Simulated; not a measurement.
## Single-point calculation of BiN

The run: single-point calculation of BiN (Fm-3m, 2 atoms in the cell). Method and program: DFT, PBE, plane waves, norm-conserving potentials, no spin polarisation.

The structure was made by a generator, so it may or may not be a known phase.

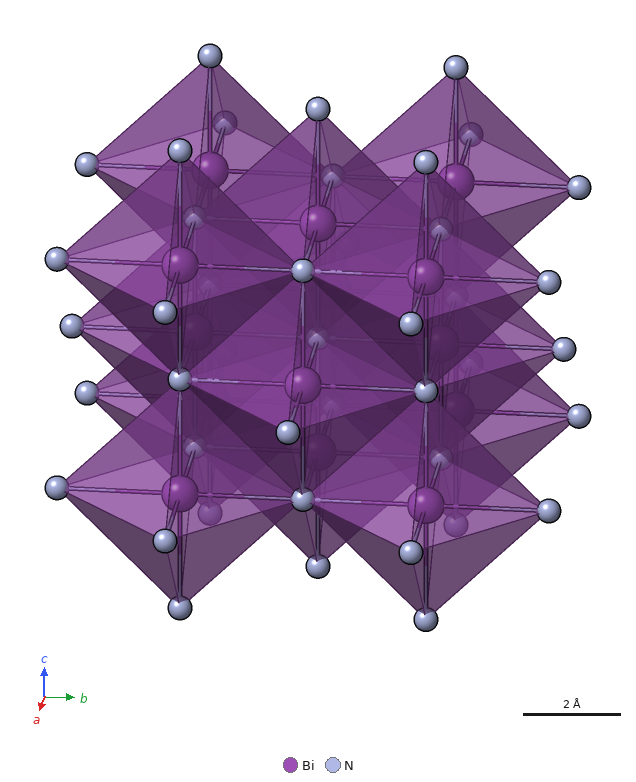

Figure 1. The structure (polyhedral view of the cell 4 times as large as that of the calculation, set on its symmetry axes, seen at an oblique angle; polyhedra are completed across the faces of the cell).

The input:
```yaml
crystal:
  lattice:
    - [0.0, 2.5731450923, 2.5731450923]
    - [2.5731450923, 0.0, 2.5731450923]
    - [2.5731450923, 2.5731450923, 0.0]
  atoms:
    - { symbol: Bi, position: [0.0, 0.0, 0.0] }
    - { symbol: "N", position: [0.5, 0.5, 0.5] }
kpoints:
  mp_grid: { grid: [10, 10, 10] }
hamiltonian:
  xc: pbe
  pseudopotentials: { kind: nc }
scf:
  occupations: { method: gaussian, width: 0.02 }
  algorithm: density_mixing
  initial_density: { chi_scale: 0.1 }
output:
  forces: true
  eigenvalues: true
  stress: true
```

Machine: 1 thread of Arm Neoverse V2, 24 GiB of memory available, shared host.

Run as:
```bash
dft run input.yaml --threads 1 --pin off --max-ram 2048MiB --backend cpu --events-out ev --progress --plain --runs-dir out
```

Log:
```
Engine: dft, aarch64-unknown-linux-gnu
Pseudopotentials: kind: nc
Pseudopotential: Bi, nc, valence charge 15, recommended cutoff 897.975746 eV (normal), Bi.nc.paw
Pseudopotential: N, nc, valence charge 5, recommended cutoff 1240 eV (normal), N.nc.paw
Functional definition: PBE
  parameter kappa = 0.804
  parameter beta = 0.06672455060314922
  exchange = pbe_x(kappa = kappa, mu = beta*pi^2/3)
  correlation = pbe_c(beta = beta)
Crystal: 2 atoms, lattice volume = 34.074 Å³
Basis set: ecut = 1240 eV, 3383 PW (Γ), exchange–correlation on 90×90×90 points (8 copies of the dense FFT grid, shifted against one another)
Bands: 14, of which v1, the nominal top of the filled ones, is band 10 counted from 1 (9 counted from 0)
Symmetry: 48 space group operations
Space group: Fm-3m (ITA 225), of the structure as read, at distance tolerance 3.2e-5 Å
k-points: 47 of 1000
Non-local potential: Bi, projectors of the file, l = 0: 3, l = 1: 3, l = 2: 2, l = 3: 1
Non-local potential: N, projectors of the file, l = 0: 2, l = 1: 2
Initial density: superposition of atomic densities (chi_scale 0.1, normalization cell, long waves kept (reshape's long-wave potential 0.00 eV rms))
Initial wavefunctions: pseudopotential atomic-orbital guess
Functional: x = pbe(κ = 0.804, μ = 0.2195149727645171), c = pbe(β = 0.06672455060314922)
SCF iter   1: F=—  HF=-2853.062391 eV  |F-HF|=—  |Δ(HF+E_count)|=         —  Δρ=6.39e-2  dr2=2.06e0  ethr=3.10e-3  ⟨swp⟩=13.4  Hψ=7324  notcnv=0
preconditioner: auto → none  [insulator: Δε(μ)=0.429 eV  Ē_g=19.575 eV  σ=0.020 eV  W_gap=1.00  n_scr=14 (ndim 8)  ℏωp=28.4 eV  f_vac=0.000  D(μ)=0.00/eV (n_scr^D=0)  ε∞_Penn≈3.1]
SCF iter   2: F=—  HF=-2853.177532 eV  |F-HF|=—  |Δ(HF+E_count)|=   1.15e-1  Δρ=8.50e-2  dr2=2.62e0  ethr=3.10e-3  ⟨swp⟩=6.4  Hψ=2417  notcnv=0  defer=2
SCF iter   3: F=—  HF=-2852.677502 eV  |F-HF|=—  |Δ(HF+E_count)|=   5.00e-1  Δρ=1.61e-2  dr2=4.69e-2  ethr=3.10e-3  ⟨swp⟩=5.6  Hψ=1833  notcnv=0
SCF iter   4: F=—  HF=-2852.676429 eV  |F-HF|=—  |Δ(HF+E_count)|=   1.07e-3  Δρ=3.92e-3  dr2=2.39e-3  ethr=2.34e-4  ⟨swp⟩=4.9  Hψ=2295  notcnv=0
SCF iter   5: F=—  HF=-2852.675392 eV  |F-HF|=—  |Δ(HF+E_count)|=   1.04e-3  Δρ=4.85e-4  dr2=4.44e-5  ethr=1.19e-5  ⟨swp⟩=4.8  Hψ=2344  notcnv=0
SCF iter   6: F=—  HF=-2852.675450 eV  |F-HF|=—  |Δ(HF+E_count)|=   5.78e-5  Δρ=2.10e-4  dr2=5.69e-6  ethr=2.22e-7  ⟨swp⟩=4.9  Hψ=1891  notcnv=0
SCF iter   7: F=—  HF=-2852.675449 eV  |F-HF|=—  |Δ(HF+E_count)|=   9.57e-7  Δρ=4.23e-5  dr2=2.70e-7  ethr=2.85e-8  ⟨swp⟩=4.5  Hψ=1621  notcnv=0
SCF iter   8: F=-2852.675449 eV  HF=-2852.675449 eV  |F-HF|=6.66e-10  |Δ(HF+E_count)|=   3.95e-8  Δρ=3.54e-6  dr2=8.07e-10  ethr=5.00e-10  ⟨swp⟩=13.4  Hψ=6132  notcnv=0
SCF 1 converged in 8 iterations: F = -2852.675449 eV  dr2 = 8.07e-10
```

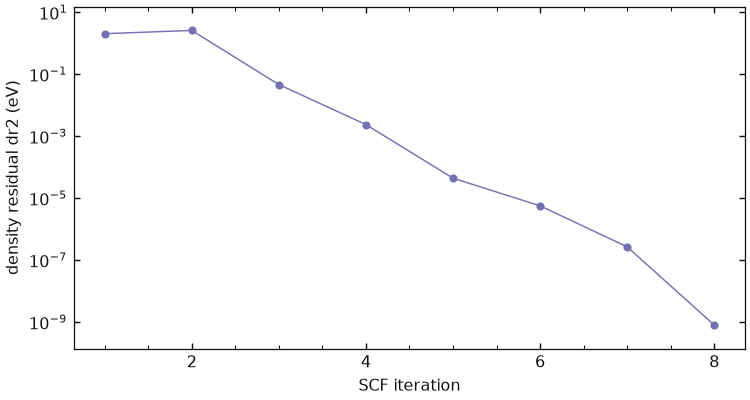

Figure 2. Convergence of the self-consistent field: density residual dr2 against the SCF iteration. The residual falls almost steadily, with no more than small rises.

```
SCF converged after 8 iterations
Free energy (F): -2852.675449 eV
Harris-Foulkes:  -2852.675449 eV  (|F-HF|=6.66e-10)
Internal energy: -2852.675449 eV  (E = F + TS)
E sigma→0 (E₀):  -2852.675449 eV
Fermi energy:    12.982582 eV
--- Per-component energies (eV) ---
  E_band       = -35.666004
  E_kinetic    = 1308.173599
  E_local      = -1244.561991  (includes V_loc(G=0)·N_el)
  E_nonlocal   = -474.347771
  E_hartree    = 410.561794
  E_xc         = -1020.223700
  E_vxc        = -446.053213  (∫ρ·V_xc dr)
  E_ewald      = -1832.277380
  E_smearing   = -0.000000  (= −TS)
  E_closure    = -0.000000  (closes the sum)
  Σ components = -2852.675449   (vs F -2852.675449, Δ=0.00e0)
--- Forces (eV/Å), atoms counted from 1 ---
  atom   1  Bi    -0.00000000     0.00000000    -0.00000000
  atom   2  N      0.00000000    -0.00000000     0.00000000
  max |Σ_I F_I| component: 6.91e-29 eV/Å
--- Stress (GPa, compression-positive) ---
        0.165430       0.000000       0.000000
       -0.000000       0.165430      -0.000000
        0.000000       0.000000       0.165430
  P = ⅓ Tr σ = 0.1654 GPa (1.654 kbar)
--- Band table (eV; the first three rows and the last of 47) ---
  k-point 0: bands = ["-10.1057", "-10.1057", "-10.1057", "-10.0203", "-10.0203", "-3.3180", "5.6553", "10.8502", "10.8502", "10.8502", "19.1897", "19.1897", "19.1897", "21.9971"]
  k-point 1: bands = ["-10.1048", "-10.1001", "-10.1001", "-10.0218", "-10.0218", "-3.1743", "5.3157", "10.8889", "10.8889", "11.0506", "18.0092", "18.6797", "18.6797", "21.1751"]
  k-point 2: bands = ["-10.1027", "-10.0897", "-10.0897", "-10.0211", "-10.0211", "-2.7512", "4.4470", "11.0024", "11.0024", "11.4830", "16.1592", "17.6243", "17.6243", "20.9137"]
  k-point 46: bands = ["-10.1288", "-10.1009", "-10.0463", "-10.0031", "-9.9828", "-0.0618", "2.9575", "7.1028", "7.9234", "11.8538", "15.7643", "17.3269", "17.5279", "22.0355"]
```

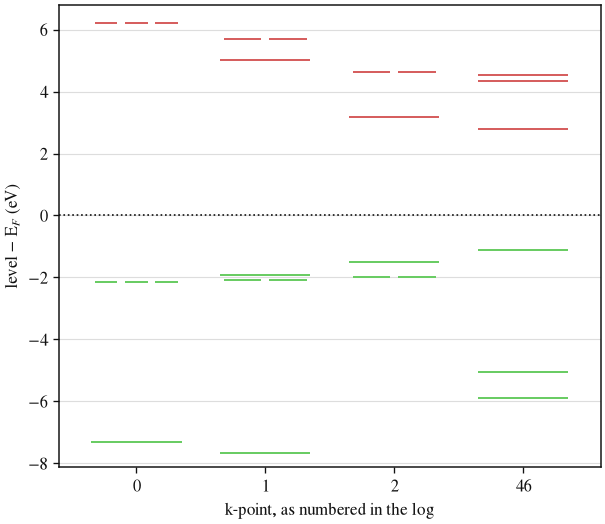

Figure 3. Kohn–Sham levels near the Fermi level (dotted) at the few k-points that the log prints; levels within 0.02 eV of each other stand side by side. Among these points the highest filled and lowest empty levels are 3.91 eV apart; the gap on the full mesh, 0.16 eV, has an edge at a point that isn't printed.

Key numbers:

```csv
quantity,value
outcome,converged
space group (tolerance 0.01 Å),Fm-3m (225)
electrons treated,20
free energy,−2852.6754 eV
Fermi energy,12.983 eV
gap on the k-point mesh,0.16 eV
pressure,0.17 GPa
largest force (length of the vector),under 0.001 eV/Å
wall time,8.9 s
peak memory,0.35 GiB
```

Settings chosen away from the usual ones: scf.algorithm set to density_mixing; hamiltonian.pseudopotentials set to {"kind": "nc"}; scf.initial_density.chi_scale set to 0.1; basis.ecutwfc removed. Spin–orbit coupling is left out, which matters for Bi.
